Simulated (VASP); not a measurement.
# Which magnetic order does EuCd2Sb2 take?, part 3 of 3

Aim: compare collinear orders of EuCd2Sb2. The start is a computed cell from the Materials Project.

VASP 6.6.1, plane waves and PAW; the level of theory is named at each step.

So far. Step 2 (Magnetic order, 5 atoms, start order ferro): The largest moment at the end is 6.75 μB, and the moments of the cell sum to 7.00 μB.

## 3. Magnetic order, 10 atoms, start order antiferro q=(0,1/2,0) (continued)

Level of this step: PBE, DFT+U (Eu f 6 eV), spin-polarised, from moments of both signs; plane waves and PAW (Eu, Cd, Sb) (VASP).

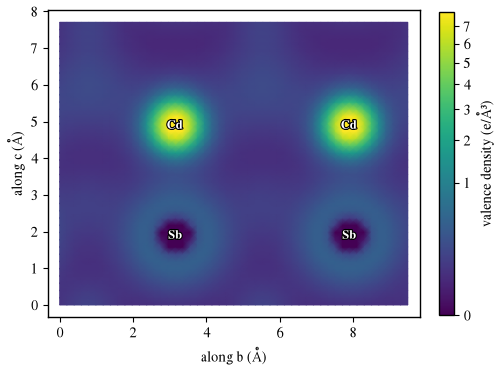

Valence density in the bc plane at fractional x = 0.333, with atoms of Cd and Sb within 0.2 Å of it. It is the smooth field of the valence electrons, not physical close to the nuclei. The colour scale is stretched toward low values.

The largest moment at the end is 6.75 μB, and the moments of the cell sum to 0.00 μB.

## 4. Spin-orbit coupling, axis [0.0, 0.0, 1.0]

This step: PBE, DFT+U (Eu f 6 eV), spin-orbit coupling, spin-polarised from an antiferromagnetic start; plane waves and PAW (Eu, Cd, Sb) (VASP 6.6.1).

SAXIS turns the moments; symmetry is off, so that every direction uses the same k-points.

Input file INCAR:

```
SYSTEM = EuCd2Sb2
PREC = Accurate
ENCUT = 420
EDIFF = 1E-07
NELM = 150
ISMEAR = -1
SIGMA = 0.15
LREAL = .FALSE.
ALGO = Normal
GGA = PE
LNONCOLLINEAR = .TRUE.
MAGMOM = 0 0 6.749 0 0 -6.749 0 0 0.003 0 0 -0.003 0 0 -0.003 0 0 0.003 0 0 -0.002 0 0 0.002 0 0 0.002 0 0 -0.002
NBANDS = 126
GGA_COMPAT = .FALSE.
LASPH = .TRUE.
LSORBIT = .TRUE.
LORBMOM = .TRUE.
ISYM = -1
LDAU = .TRUE.
LDAUTYPE = 2
LDAUL = 3 -1 -1
LDAUU = 6 0 0
LDAUJ = 0 0 0
LDAUPRINT = 1
LMAXMIX = 6
AMIX = 0.2
BMIX = 1E-04
AMIX_MAG = 0.8
BMIX_MAG = 1E-04
LORBIT = 11
LWAVE = .FALSE.
LCHARG = .FALSE.
KPAR = 4
SAXIS = 0 0 1
ISIF = 0
```

Input file POSCAR:

```
EuCd2Sb2
1.0
    4.7439215846      0.0000000000      0.0000000000
   -4.7439215846      8.2167132116      0.0000000000
    0.0000000000      0.0000000000      7.7045181700
Eu Cd Sb
2 4 4
Direct
    0.0000000000      0.0000000000      0.0000000000
    0.0000000000      0.5000000000      0.0000000000
    0.6666666700      0.1666666650      0.3653041900
    0.6666666700      0.6666666650      0.3653041900
    0.3333333300      0.3333333350      0.6346958100
    0.3333333300      0.8333333350      0.6346958100
    0.6666666700      0.1666666650      0.7544120900
    0.6666666700      0.6666666650      0.7544120900
    0.3333333300      0.3333333350      0.2455879100
    0.3333333300      0.8333333350      0.2455879100
```

Input file KPOINTS:

```
Automatic mesh
0
Gamma
6 3 4
0 0 0
```

The projector-augmented-wave data sets are Eu, Cd and Sb (PBE family, release 64).

Command:

```bash
$ mpirun -np 4 vasp_ncl
```

The program printed:

```text
[... set-up lines as in an earlier step ...]
 entering main loop
       N       E                     dE             d eps       ncg     rms          rms(c)
DAV:   1     0.143858147511E+04    0.14386E+04   -0.28281E+04 29468   0.411E+03
DAV:   2     0.481302701880E+03   -0.95728E+03   -0.87038E+03 29226   0.128E+03
DAV:   3     0.821785231848E+02   -0.39912E+03   -0.33723E+03 24730   0.370E+02
DAV:   4    -0.203981009585E+02   -0.10258E+03   -0.97449E+02 25118   0.177E+02
[...]
DAV:  10    -0.475656776914E+02   -0.27859E-01   -0.53042E-01 36216   0.745E+00    0.183E+01
DAV:  11    -0.475887108005E+02   -0.23033E-01   -0.17759E-01 36272   0.422E+00    0.963E+00
DAV:  12    -0.475966297169E+02   -0.79189E-02   -0.76178E-02 36288   0.249E+00    0.108E+01
```

The job ended after 38 min (4 MPI ranks of Intel Xeon Platinum 8375C at 2.90GHz (Ice Lake), shared host).

The run was stopped at its time limit, and its numbers are not used.

## 5. Spin-orbit coupling, axis [-1.0, 0.0, 0.0]

INCAR: that of step 4 with these lines changed.

```diff
@@ -33,3 +33,3 @@
 KPAR = 4
-SAXIS = 0 0 1
+SAXIS = -1 0 0
 ISIF = 0
```

POSCAR is that of step 4.

KPOINTS is that of step 4.

Command:

```bash
$ mpirun -np 4 vasp_ncl
```

The program printed:

```text
[... set-up lines as in an earlier step ...]
 entering main loop
       N       E                     dE             d eps       ncg     rms          rms(c)
DAV:   1     0.143552756509E+04    0.14355E+04   -0.28302E+04 29480   0.411E+03
DAV:   2     0.480788202612E+03   -0.95474E+03   -0.87040E+03 29234   0.128E+03
DAV:   3     0.820225918106E+02   -0.39877E+03   -0.33560E+03 24514   0.366E+02
DAV:   4    -0.205812990523E+02   -0.10260E+03   -0.97309E+02 25428   0.177E+02
DAV:   5    -0.331056338079E+02   -0.12524E+02   -0.12320E+02 30126   0.773E+01    0.572E+02
DAV:   6    -0.461634541588E+02   -0.13058E+02   -0.34569E+01 35600   0.521E+01    0.221E+02
DAV:   7    -0.471827364512E+02   -0.10193E+01   -0.11381E+01 36168   0.433E+01    0.169E+02
 hard stop encountered!  aborting job ...
 -----------------------------------------------------------------------------
|                                                                             |
|           W    W    AA    RRRRR   N    N  II  N    N   GGGG   !!!           |
|           W    W   A  A   R    R  NN   N  II  NN   N  G    G  !!!           |
|           W    W  A    A  R    R  N N  N  II  N N  N  G       !!!           |
|           W WW W  AAAAAA  RRRRR   N  N N  II  N  N N  G  GGG   !            |
|           WW  WW  A    A  R   R   N   NN  II  N   NN  G    G                |
|           W    W  A    A  R    R  N    N  II  N    N   GGGG   !!!           |
|                                                                             |
|     The electronic self-consistency was not achieved in the given           |
|     number of steps (NELM). The forces and other quantities evaluated       |
|     might not be reliable so examine the results carefully. If you find     |
|     spurious results, we suggest increasing NELM, if you were close to      |
|     convergence or switching to a different ALGO or adjusting the           |
|     density mixing parameters otherwise.                                    |
|                                                                             |
 -----------------------------------------------------------------------------

 soft stop encountered!  aborting job ...
```

Run time: 19 min. Hardware: 4 MPI ranks.

The run was stopped at its time limit, and its numbers are not used.

## 6. Summary

This step: collinear magnetic orders, PBE, DFT+U (Eu f 6 eV); plane waves and PAW (VASP 6.6.1).

Derived from the runs above.

This step gave:

```
mean moment in the lowest run : 6.749 μB
```

Orders, by row:

| order | signs | energy above the lowest (meV/magnetic atom) | total moment (μB) | mean moment on carriers (μB) | gap on the mesh (eV) | signs at the end, of the atoms given a moment |
| --- | --- | --- | --- | --- | --- | --- |
| ferro | + | 0.03 | 6.996 | 6.745 | 0 | + |
| antiferro q=(0,1/2,0) | +- | 0 | 0 | 6.749 | 0 | +- |

## 7. What came out

```yaml
lowest_order: antiferro q=(0,1/2,0)
mean_moment_in_the_lowest_run: 6.75 μB
```

In words: The lowest run started as antiferro q=(0,1/2,0) and holds 6.75 μB on average over the atoms that were given a moment; the next state, from ferro, lies 0.0 meV a magnetic atom higher. The starts antiferro q=(0,1/2,0) and ferro ended within 0.5 meV of each other. It ends with the signs +- and a net moment of 0.00 μB a cell: opposed moments that cancel. Only these collinear orders were tried, and their comparison leaves spin-orbit coupling out.

[Lines on the potential files, build, host, timing and source positions are cut from VASP's logs without a mark.]

[Logs are printed without paths, hosts, clocks, repeated set-up lines and the standing remarks that a program may print on its own settings, such as how far it seeks lower states.]

[Hosts, paths, dates, database ids (printed as entryN), source tags and the programs' standing remarks are cut or masked in the printed files.]

[Runs that stopped without an error message from VASP are left out.]

[In band tables of VASP the shares of atoms and orbitals are scaled to a sum of 1 inside the atoms' spheres.]
